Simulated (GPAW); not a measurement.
# Near-edge structure at the O K edge of MnO2 (Pyrolusite, P4_2/mnm), part 2 of 3

What does one-electron theory with a core hole give for the O K edge of MnO2 (Pyrolusite, P4_2/mnm)?

GPAW 26.7.0; X-ray absorption from dipole matrix elements to empty bands, plane-wave PAW LDA.

So far. Step 2 (The field without a hole): The mesh shows no gap, so the system is treated as a metal and the core electron is put at the Fermi level (neutral cell).

## 4. Spectrum with XCH, O atom 3

The holes are 5.3 Å apart. In GPAW the data set carries the hole's charge, so charge=0 means a charged cell and charge=-1 a neutral one. The excited electron is kept in the cell, where it fills the lowest empty states and screens the hole. After the field has converged, empty bands are computed with the density fixed and the dipole matrix elements are summed.

The absorber has 2 Mn at 1.88 Å and 1 Mn at 1.90 Å (distorted trigonal planar, site symmetry m2m).

Input file xas.py:

```python
import numpy as np
from ase import Atoms
from ase.parallel import parprint, paropen
from gpaw import GPAW, PW, FermiDirac, Mixer, MixerDif, setup_paths
from gpaw.test import gen
setup_paths.insert(0, '.')
gen('O', name='fch1s', xcname='LDA', corehole=(1, 0, 1), write_xml=True)
from gpaw.mpi import world
world.barrier()

atoms = Atoms('Mn4O8',
    cell=[[4.3983, 0, 2.873],
     [0, 4.3983, 2.873],
     [-4.3983, 0, 2.873]],
    scaled_positions=[[0.25, 0.5, 0.75],
     [0.75, 0.5, 0.25],
     [0, 0, 0],
     [0.5, 0, 0.5],
     [0.55515, 0.19485, 0.75],
     [0.05515, 0.19485, 0.25],
     [0, 0.69485, 0.30515],
     [0.5, 0.69485, 0.80515],
     [0.94485, 0.80515, 0.75],
     [0.44485, 0.80515, 0.25],
     [0, 0.30515, 0.69485],
     [0.5, 0.30515, 0.19485]],
    magmoms=[4.0, 4.0, -4.0, -4.0, 0.0, 0.0, 0.0, 0.0, 0.0, 0.0, 0.0, 0.0],
    pbc=True)
atoms.calc = calc = GPAW(legacy_gpaw=True, mode=PW(500, force_complex_dtype=True), xc='LDA', setups={4: 'fch1s'},
    kpts={'size': (4, 4, 4), 'gamma': True}, occupations=FermiDirac(0.1),
    charge=-1, mixer=MixerDif(0.05, 8, 50), maxiter=150,
    convergence={'density': 0.0001, 'eigenstates': 1e-6}, txt='scf.txt')
energy = atoms.get_potential_energy() + calc.get_reference_energy()
ef = calc.get_fermi_level()
out = dict(energy=energy, fermi=ef, forces=atoms.get_forces().tolist(), magmoms=atoms.get_magnetic_moments().tolist())
parprint(f'all-electron energy {energy:.4f} eV, Fermi level {ef:.4f} eV')
ev = np.array([[calc.get_eigenvalues(k, s) for k in range(len(calc.get_ibz_k_points()))] for s in range(calc.get_number_of_spins())])
out['homo'], out['lumo'], out['counts'] = ev[ev < ef].max(), ev[ev > ef].min(), sorted(set((ev < ef).sum((0, 2)).tolist()))
out['filled'] = (ev[:, 0] < ef).sum(1).tolist()

from ase.units import Ha
from gpaw.xas import dipole_matrix_elements
nb = int(calc.get_number_of_electrons() / 2) + 89
top, nb = nb, nb + 8 + nb // 12
nscf = calc.fixed_density(kpts={'size': (5, 5, 5), 'gamma': True}, nbands=nb,
    convergence={'bands': top, 'eigenstates': 5e-3}, maxiter=60, txt='nscf.txt')
cell = atoms.cell.array
ops = [cell.T @ U.T @ np.linalg.inv(cell.T) for U in nscf.wfs.kd.symmetry.op_scc]
E = np.arange(-6, 34, 0.1)
fwhm = np.interp(E, [4, 25], [0.9, 3.5])
Y, X, zero, highest = 0, 0, 1e9, 1e9
for spin in range(nscf.get_number_of_spins()):
    wfs = nscf.wfs
    mine = wfs.bd.get_slice()  # this rank's bands
    A = dipole_matrix_elements(wfs.setups[4])
    eps = np.zeros((wfs.kd.nibzkpts, nb))
    d = np.zeros((3, A.shape[1], wfs.kd.nibzkpts, nb), complex)
    for kpt in wfs.kpt_u:
        if kpt.s == spin and 4 in kpt.P_ani:
            eps[kpt.k, mine] = kpt.eps_n * Ha
            d[:, :, kpt.k, mine] = (kpt.weight * wfs.nspins / 2) ** 0.5 * np.inner(A, kpt.P_ani[4])
    world.sum(eps)
    world.sum(d)
    T = np.einsum('amkn,bmkn->abkn', d, d.conj()).real
    T = sum(np.einsum('ai,ijkn,bj->abkn', R, T, R) for R in ops) / len(ops)
    empty = eps > ef
    zero, highest = min(zero, eps[empty].min()), min(highest, eps[:, top - 1].min())
    lines = [(eps, T, empty)] if spin == 0 else lines + [(eps, T, empty)]
for eps, T, empty in lines:
    f = np.einsum('aakn->akn', T).reshape(3, -1)
    x = eps.ravel() - zero
    w = np.interp(x, E, fwhm) / 2.35482
    g = np.exp(-0.5 * ((E[:, None] - x) / w) ** 2) / (w * (2 * np.pi) ** 0.5)
    Y = Y + (f * empty.ravel()) @ g.T
    X = X + (f * ~empty.ravel()) @ g.T
out.update(E=E.round(2).tolist(), xas=Y.tolist(), xes=X.tolist(), zero=zero, valid=highest - zero, nk=len(eps), nb=nb)
for i in range(0, len(E), 10):
    parprint(f'{E[i]:7.2f}', *(f'{v:10.3e}' for v in Y[:, i]))
import json
with paropen('out.json', 'w') as f:
    json.dump(out, f)
```

Started as:

```
> OMP_NUM_THREADS=1 mpirun -n 4 gpaw python xas.py
```

Numbers of over 12 decimals in the logs are rounded to 6 here.

The log of the run:

```text
Input parameters:
  charge: -1
  convergence: {density: 0.0001,
                eigenstates: 1e-06}
  kpts: {gamma: True,
         size: (4, 4, 4)}
  maxiter: 150
  mixer: {backend: pulay,
          beta: 0.05,
          method: difference,
          nmaxold: 8,
          weight: 50}
  mode: {ecut: 500.0,
         force_complex_dtype: True,
         name: pw}
  occupations: {fixmagmom: False,
                name: fermi-dirac,
                width: 0.1}
  setups: {4: fch1s}

Initialize ...

[... PAW data sets ...]

Reference energy: -141494.485717  # eV

Spin-polarized calculation.
Initial magnetic moment: 0.000000

[... convergence settings ...]
Symmetries present (total): 2
  [... symmetry matrices ...]

64 k-points: 4 x 4 x 4 Monkhorst-Pack grid + [1/8,1/8,1/8]
24 k-points in the irreducible part of the Brillouin zone
       k-points in crystal coordinates                weights
   0:     0.00000000    0.00000000    0.00000000          1/64
   1:     0.00000000    0.25000000    0.25000000          2/64
   2:     0.00000000    0.50000000    0.50000000          1/64
   3:     0.25000000   -0.25000000   -0.25000000          2/64
   4:     0.25000000   -0.25000000    0.25000000          2/64
   5:     0.25000000   -0.25000000    0.50000000          4/64
   6:     0.25000000    0.00000000   -0.25000000          4/64
   7:     0.25000000    0.00000000    0.00000000          2/64
   8:     0.25000000    0.25000000   -0.25000000          2/64
   9:     0.25000000    0.25000000    0.00000000          4/64
          ...
  23:     0.50000000    0.50000000    0.50000000          1/64

Wave functions: Plane wave expansion
  Cutoff energy: 500.000 eV
  Number of coefficients (min, max): 2794, 2863
  Pulay-stress correction: 0.000000 eV/Ang^3 (de/decut=0.000000)
  Using FFTW library
  Wavefunction extrapolation:
    Improved wavefunction reuse through dual PAW basis

Occupation numbers: Fermi-Dirac:
  width: 0.1000  # eV

Eigensolver
   Davidson(niter=2)

Densities:
  Coarse grid: 28*28*28 grid
  Fine grid: 56*56*56 grid
  Total Charge: 0.000000

Density mixing:
  Method: difference
  Backend: pulay
  Linear mixing parameter: 0.05
  old densities: 8
  Width of damping distribution: 1.1
  Damping of long wavelength oscillations: 50

[... Hamiltonian set-up ...]
Number of atoms: 12
Number of atomic orbitals: 84
Number of bands in calculation: 70
Number of valence electrons: 109
Bands to converge: occupied

... initialized

Initializing position-dependent things.

Density initialized from atomic densities
Creating initial wave functions:
  70 bands from LCAO basis set

                   O

              O
                   O
           Mn         Mn
             O
              O
        O          O
               Mn
             O

               Mn

Atomic positions and initial magnetic moments

Positions:
   0 Mn    -2.199150    2.199150    4.309500    ( 0.0000,  0.0000,  4.0000)
   1 Mn     2.199150    2.199150    4.309500    ( 0.0000,  0.0000,  4.0000)
   2 Mn     0.000000    0.000000    0.000000    ( 0.0000,  0.0000, -4.0000)
   3 Mn     0.000000    0.000000    2.873000    ( 0.0000,  0.0000, -4.0000)
   4 O     -0.857009    0.857009    4.309500    ( 0.0000,  0.0000,  0.0000)
   5 O     -0.857009    0.857009    1.436500    ( 0.0000,  0.0000,  0.0000)
   6 O     -1.342141    3.056159    2.873000    ( 0.0000,  0.0000,  0.0000)
   7 O     -1.342141    3.056159    5.746000    ( 0.0000,  0.0000,  0.0000)
   8 O      0.857009    3.541291    7.182500    ( 0.0000,  0.0000,  0.0000)
   9 O      0.857009    3.541291    4.309500    ( 0.0000,  0.0000,  0.0000)
  10 O     -3.056159    1.342141    2.873000    ( 0.0000,  0.0000,  0.0000)
  11 O      1.342141    1.342141    2.873000    ( 0.0000,  0.0000,  0.0000)

Unit cell:
           periodic     x           y           z      points  spacing
[...]
iter:  13  -134.113690c  -4.06  -3.13    +0.2166
iter:  14  -134.113830c  -4.08  -3.44    +0.2145
iter:  15  -134.113401c  -4.99  -3.48    +0.2099
iter:  16  -134.113317c  -5.53  -3.66    +0.2063
iter:  17  -134.113306c  -6.09c -3.69    +0.2050
iter:  18  -134.113208c  -5.36  -3.69    +0.2052
iter:  19  -134.113189c  -5.97  -3.94    +0.2048
iter:  20  -134.113182c  -6.32c -4.23c   +0.2044

Converged after 20 iterations.

Dipole moment: (-0.144158, -0.127976, 0.042467) |e|*Ang

Total magnetic moment: (0.000000, 0.000000, 0.204420)
Local magnetic moments:
   0 Mn ( 0.000000,  0.000000,  2.388718)
   1 Mn ( 0.000000,  0.000000,  2.365652)
   2 Mn ( 0.000000,  0.000000, -2.270756)
   3 Mn ( 0.000000,  0.000000, -2.270757)
   4 O  ( 0.000000,  0.000000, -0.175206)
   5 O  ( 0.000000,  0.000000, -0.035415)
   6 O  ( 0.000000,  0.000000,  0.036770)
   7 O  ( 0.000000,  0.000000,  0.036770)
   8 O  ( 0.000000,  0.000000, -0.043039)
   9 O  ( 0.000000,  0.000000, -0.007385)
  10 O  ( 0.000000,  0.000000,  0.036770)
  11 O  ( 0.000000,  0.000000,  0.036770)

Energy contributions relative to reference atoms: (reference = -141494.485717)

Kinetic:        +63.078657
Potential:      -75.254665
External:        +0.000000
XC:            -122.104927
Entropy (-ST):   -0.130326
Local:           +0.232916
SIC:             +0.000000
--------------------------
Free energy:   -134.178345
Extrapolated:  -134.113182

Spin contamination: 6.451655 electrons
Showing only first 2 kpts
                      Up                     Down
 Kpt  Band  Eigenvalues  Occupancy  Eigenvalues  Occupancy
  0    52      5.52480    0.99987      5.42770    0.99995
  0    53      5.66428    0.99946      5.68681    0.99933
  0    54      5.75708    0.99865      5.83720    0.99699
  0    55      6.31990    0.72628      6.33043    0.70487

  1    52      5.37308    0.99997      5.47514    0.99992
  1    53      5.55053    0.99983      5.75457    0.99868
  1    54      6.47000    0.37165      6.03576    0.97849
  1    55      6.65344    0.08631      6.74858    0.03520

Fermi level: 6.41749

No gap
No difference between direct/indirect transitions

Forces in eV/Ang:
  0 Mn   -2.29832    2.29832   -0.00001
  1 Mn    0.30754   -0.30754   -0.00000
  2 Mn    1.31873   -1.31873    2.26478
  3 Mn    1.31874   -1.31874   -2.26481
  4 O    -0.47474    0.47474    0.00008
  5 O    -0.15142    0.15142    0.00003
  6 O     0.27236    0.14759    0.05083
  7 O     0.27234    0.14760   -0.05083
  8 O     0.14929   -0.14929   -0.00003
  9 O    -0.41125    0.41125   -0.00003
 10 O    -0.14759   -0.27236    0.05083
 11 O    -0.14760   -0.27234   -0.05083
Scalar-relativistic atomic LDA calculation for O (Oxygen, Z=8)
Core hole in 1s state (1s occupation: 1.0)
300 radial gridpoints.
|------------------------------------------------|
|------------------------------------------------|
[... the atom generator's iteration count ...]

Energy contributions:
-------------------------
Kinetic:      +54.046737
XC:            -5.876031
Potential:   -102.458324
-------------------------
Total:        -54.287618

state      eigenvalue         ekin         rmax
-----------------------------------------------
1s^1.0 :   -21.731873    30.611423        0.127
2s^2.0 :    -1.594915     4.066245        0.801
2p^4.0 :    -1.067100     3.825706        0.682
-----------------------------------------------
(units: Bohr and Hartree)

Generating PAW setup
Kinetic energy of the core from tauc = 30.636371
Cutoffs:
rc(s)=1.300
rc(p)=1.130
rc(d)=1.170
rc(vbar)=1.300
rc(comp)=1.260
rc(nct)=1.300

Kinetic energy of the core states: 30.611423
Charge: 1.0
Core electrons: 1.0
Valence electrons: 6.0
Pseudo-core charge: 0.000198
Shape function alpha=6.299
Pseudo-electron charge 5.280306
state    eigenvalue         norm
--------------------------------
2s(2) :    -1.594915     1.065643
*s    :    -0.594915
2p(4) :    -1.067100     0.787205
*p    :    -0.067100
*d    :     0.000000
--------------------------------

Diagonalizing with gridspacing h=0.050

state   all-electron     PAW
-------------------------------
2s:      -1.594915    -1.596334
2p:      -1.067100    -1.073375
*d:                   -0.060686
*f:                   -0.013559
-------------------------------
all-electron energy -141628.5989 eV, Fermi level 6.4175 eV
  -6.00  1.040e-59  1.040e-59  5.619e-60
  -5.00  2.651e-43  2.651e-43  1.458e-43
  -4.00  7.353e-30  7.353e-30  4.207e-30
  -3.00  2.269e-19  2.269e-19  1.408e-19
  -2.00  8.266e-12  8.266e-12  5.957e-12
  -1.00  4.298e-07  4.298e-07  3.823e-07
  -0.00  6.385e-05  6.385e-05  6.632e-05
[...]
31.00  6.138e-05  6.138e-05  9.076e-05
  32.00  6.218e-05  6.218e-05  1.098e-04
  33.00  6.783e-05  6.783e-05  1.233e-04
```

The job ended after 2.2 min (4 MPI ranks of AMD EPYC 9R14 (Zen 4), shared host; peak memory 0.65 GiB; 8.8 min of CPU time).

The O K spectrum, O atom 3, excited-electron core hole (neutral cell) (energy from the lowest empty level; intensity scaled to a mean of 1 over the first 20 eV; polarised curves are means over the symmetry-equivalent atoms):

| E (eV) | isotropic | ε ⊥ c | ε ∥ c |
| --- | --- | --- | --- |
| -2.0 | 0.00 | 0.00 | 0.00 |
| -0.5 | 0.08 | 0.08 | 0.08 |
| 1.0 | 1.64 | 1.65 | 1.62 |
| 2.5 | 1.26 | 1.07 | 1.65 |
| 4.0 | 0.31 | 0.30 | 0.32 |
| 5.5 | 0.00 | 0.00 | 0.00 |
| 7.0 | 0.02 | 0.02 | 0.02 |
| 8.5 | 0.26 | 0.26 | 0.27 |
| 10.0 | 1.09 | 1.06 | 1.16 |
| 11.5 | 1.57 | 1.31 | 2.08 |
| 13.0 | 1.90 | 1.64 | 2.42 |
| 14.5 | 2.22 | 2.28 | 2.08 |
| 16.0 | 1.54 | 1.84 | 0.93 |
| 17.5 | 0.67 | 0.81 | 0.41 |
| 19.0 | 0.38 | 0.40 | 0.33 |
| 20.5 | 0.39 | 0.34 | 0.50 |
| 22.0 | 0.48 | 0.40 | 0.63 |
| 23.5 | 0.59 | 0.63 | 0.52 |
| 25.0 | 0.71 | 0.84 | 0.45 |
| 26.5 | 0.67 | 0.77 | 0.47 |
| 28.0 | 0.61 | 0.68 | 0.48 |
| 29.5 | 0.57 | 0.59 | 0.53 |
| 31.0 | 0.56 | 0.48 | 0.71 |

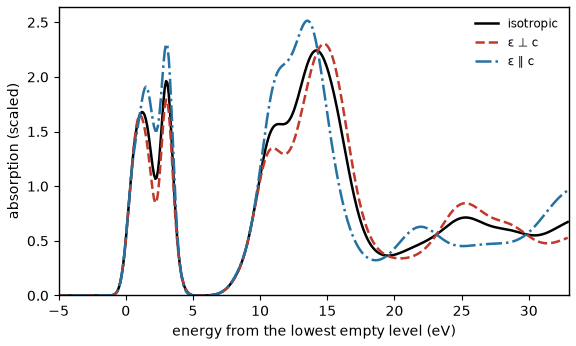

The O K edge, O atom 3, excited-electron core hole (neutral cell): main maxima at 1.2, 3.0 and 14.2 eV.

Main maxima below 24 eV (height): 1.2 eV (1.68), 3.0 eV (1.96) and 14.2 eV (2.24). A K edge sees empty p states; the first features are O p mixed into the empty d states of the Mn neighbours, and the broad ones above probably into the cations' higher empty bands.

The total-energy difference is 524.37 eV. The functional leaves an error in such absolute values: in the free atom LDA prices this hole 4.1 eV below PBE (computed apart), and PBE is itself good to a few eV.

## 5. Spectrum with HCH, O atom 3

The holes are 5.3 Å apart. The data set carries half a charge, which charge=0 leaves uncompensated but for the background. Half a hole is Slater's transition state, a compromise that weakens the attraction. After the field has converged, empty bands are computed with the density fixed and the dipole matrix elements are summed.

Changed against the first core-hole run: core hole from full to half.

xas.py, as its differences from that of step 4:

```diff
@@ -6,3 +6,3 @@
 setup_paths.insert(0, '.')
-gen('O', name='fch1s', xcname='LDA', corehole=(1, 0, 1), write_xml=True)
+gen('O', name='hch1s', xcname='LDA', corehole=(1, 0, 0.5), write_xml=True)
 from gpaw.mpi import world
@@ -28,5 +28,5 @@
     pbc=True)
-atoms.calc = calc = GPAW(legacy_gpaw=True, mode=PW(500, force_complex_dtype=True), xc='LDA', setups={4: 'fch1s'},
+atoms.calc = calc = GPAW(legacy_gpaw=True, mode=PW(500, force_complex_dtype=True), xc='LDA', setups={4: 'hch1s'},
     kpts={'size': (4, 4, 4), 'gamma': True}, occupations=FermiDirac(0.1),
-    charge=-1, mixer=MixerDif(0.05, 8, 50), maxiter=150,
+    charge=0, mixer=MixerDif(0.05, 8, 50), maxiter=150,
     convergence={'density': 0.0001, 'eigenstates': 1e-6}, txt='scf.txt')
```

The log of the run:

```text
Input parameters:
  convergence: {density: 0.0001,
                eigenstates: 1e-06}
  kpts: {gamma: True,
         size: (4, 4, 4)}
  maxiter: 150
  mixer: {backend: pulay,
          beta: 0.05,
          method: difference,
          nmaxold: 8,
          weight: 50}
  mode: {ecut: 500.0,
         force_complex_dtype: True,
         name: pw}
  occupations: {fixmagmom: False,
                name: fermi-dirac,
[...]
2s:      -1.207218    -1.208471
2p:      -0.667934    -0.672941
*d:                    0.000894
*f:                    0.033554
-------------------------------
all-electron energy -141898.7633 eV, Fermi level 5.8686 eV
  -6.00  2.380e-60  2.380e-60  3.980e-60
  -5.00  7.297e-44  7.297e-44  1.090e-43
  -4.00  2.501e-30  2.501e-30  3.260e-30
  -3.00  9.856e-20  9.856e-20  1.080e-19
[...]
32.00  6.765e-05  6.765e-05  9.633e-05
  33.00  6.792e-05  6.792e-05  1.137e-04
[key lines of the parts left out:]
Converged after 22 iterations.
Dipole moment: (-0.031027, -0.006853, 0.023018) |e|*Ang
Free energy:   -118.919059
Fermi level: 5.86857
```

It took 2.3 min on 4 MPI ranks; peak memory 0.66 GiB.

| E (eV) | first run | this run |
| --- | --- | --- |
| -2.0 | 0.00 | 0.00 |
| -1.0 | 0.00 | 0.00 |
| 0.0 | 0.51 | 0.30 |
| 1.0 | 1.64 | 1.64 |
| 2.0 | 1.18 | 1.87 |
| 3.0 | 1.96 | 1.53 |
| 4.0 | 0.31 | 1.42 |
| 5.0 | 0.00 | 0.03 |
| 6.0 | 0.00 | 0.00 |
| 7.0 | 0.02 | 0.00 |
| 8.0 | 0.14 | 0.04 |
| 9.0 | 0.45 | 0.17 |
| 10.0 | 1.09 | 0.48 |
| 11.0 | 1.54 | 0.94 |
| 12.0 | 1.58 | 1.18 |
| 13.0 | 1.90 | 1.32 |
| 14.0 | 2.23 | 1.74 |
| 15.0 | 2.08 | 2.09 |
| 16.0 | 1.54 | 2.00 |
| 17.0 | 0.91 | 1.55 |
| 18.0 | 0.52 | 0.94 |
| 19.0 | 0.38 | 0.54 |
| 20.0 | 0.37 | 0.39 |
| 21.0 | 0.42 | 0.38 |
| 22.0 | 0.48 | 0.42 |
| 23.0 | 0.55 | 0.45 |
| 24.0 | 0.64 | 0.51 |
| 25.0 | 0.71 | 0.59 |
| 26.0 | 0.70 | 0.64 |
| 27.0 | 0.64 | 0.62 |
| 28.0 | 0.61 | 0.58 |
| 29.0 | 0.59 | 0.55 |
| 30.0 | 0.55 | 0.52 |
| 31.0 | 0.56 | 0.49 |
| 32.0 | 0.61 | 0.49 |

The scaled spectrum changes by 36 % r.m.s. A shift of +0.6 eV leaves 21 %. Another feature, at 3.5 eV (2.32), becomes the highest below 16 eV; the one at 14.2 eV (2.24) is now at 15.3 eV (2.11).

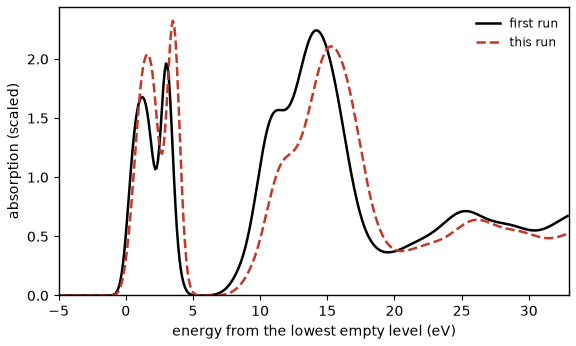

The effect of the change (core hole from full to half).

## 6. Reference energy of the cell

The cell and mesh change for the next run, so it gets a reference energy of its own.

Input file scf.py:

```python
import numpy as np
from ase import Atoms
from ase.parallel import parprint, paropen
from gpaw import GPAW, PW, FermiDirac, Mixer, MixerDif, setup_paths
from gpaw.test import gen
setup_paths.insert(0, '.')
gen('O', name='nch1s', xcname='LDA', corehole=(1, 0, 0), write_xml=True)
from gpaw.mpi import world
world.barrier()

atoms = Atoms('Mn2O4',
    cell=[[0, 0, 2.873],
     [4.3983, 0, 0],
     [0, 4.3983, 0]],
    scaled_positions=[[0.5, 0.5, 0.5],
     [0, 0, 0],
     [0.5, 0.80515, 0.19485],
     [0, 0.69485, 0.69485],
     [0.5, 0.19485, 0.80515],
     [0, 0.30515, 0.30515]],
    magmoms=[4.0, -4.0, 0.0, 0.0, 0.0, 0.0],
    pbc=True)
atoms.calc = calc = GPAW(legacy_gpaw=True, mode=PW(500, force_complex_dtype=True), xc='LDA', setups={2: 'nch1s'},
    kpts={'size': (6, 4, 4), 'gamma': True}, occupations=FermiDirac(0.1),
    charge=0, mixer=MixerDif(0.05, 8, 50), maxiter=150,
    convergence={'density': 0.0001, 'eigenstates': 1e-6}, txt='scf.txt')
energy = atoms.get_potential_energy() + calc.get_reference_energy()
ef = calc.get_fermi_level()
out = dict(energy=energy, fermi=ef, forces=atoms.get_forces().tolist(), magmoms=atoms.get_magnetic_moments().tolist())
parprint(f'all-electron energy {energy:.4f} eV, Fermi level {ef:.4f} eV')
ev = np.array([[calc.get_eigenvalues(k, s) for k in range(len(calc.get_ibz_k_points()))] for s in range(calc.get_number_of_spins())])
out['homo'], out['lumo'], out['counts'] = ev[ev < ef].max(), ev[ev > ef].min(), sorted(set((ev < ef).sum((0, 2)).tolist()))
out['filled'] = (ev[:, 0] < ef).sum(1).tolist()
import json
with paropen('out.json', 'w') as f:
    json.dump(out, f)
```

Started as:

```
> OMP_NUM_THREADS=1 mpirun -n 4 gpaw python scf.py
```

The log of the run:

```text
Input parameters:
  convergence: {density: 0.0001,
                eigenstates: 1e-06}
  kpts: {gamma: True,
         size: (6, 4, 4)}
  maxiter: 150
  mixer: {backend: pulay,
          beta: 0.05,
          method: difference,
          nmaxold: 8,
          weight: 50}
  mode: {ecut: 500.0,
         force_complex_dtype: True,
         name: pw}
  occupations: {fixmagmom: False,
                name: fermi-dirac,
[...]
--------------------------------
2s(2) :    -0.872866     1.079797
*s    :     0.127134
2p(4) :    -0.337925     0.876472
*p    :     0.662075
*d    :     0.000000
--------------------------------

Diagonalizing with gridspacing h=0.050

state   all-electron     PAW
-------------------------------
2s:      -0.872866    -0.873954
2p:      -0.337925    -0.341740
*d:                    0.050276
*f:                    0.077289
-------------------------------
all-electron energy -71076.4746 eV, Fermi level 5.9997 eV
[key lines of the parts left out:]
Converged after 23 iterations.
Dipole moment: (0.000000, -0.000000, 0.000000) |e|*Ang
Free energy:    -53.931095
Fermi level: 5.99973
```

Elapsed: 17 s, on 4 MPI ranks; peak memory 0.24 GiB.

(Continued in part 3 of 3.)

[Banner, clock and machine lines of the logs are left out without a mark of their own.]

[Logs are printed without paths, hosts, clocks, repeated set-up lines and the standing remarks that a program may print on its own settings, such as how far it seeks lower states.]

[Hosts, paths, dates, database ids (printed as entryN), source tags and the programs' standing remarks are cut or masked in the printed files.]

[Lists of maxima count a maximum above −3 eV only where it reaches 4 % of the highest in the window and stands out from its surroundings by 2 % of it (1.5 % where it reaches 55 %); shoulders and weaker maxima are passed over, and of the rest the first, up to two pre-edge ones and the few strongest are named.]
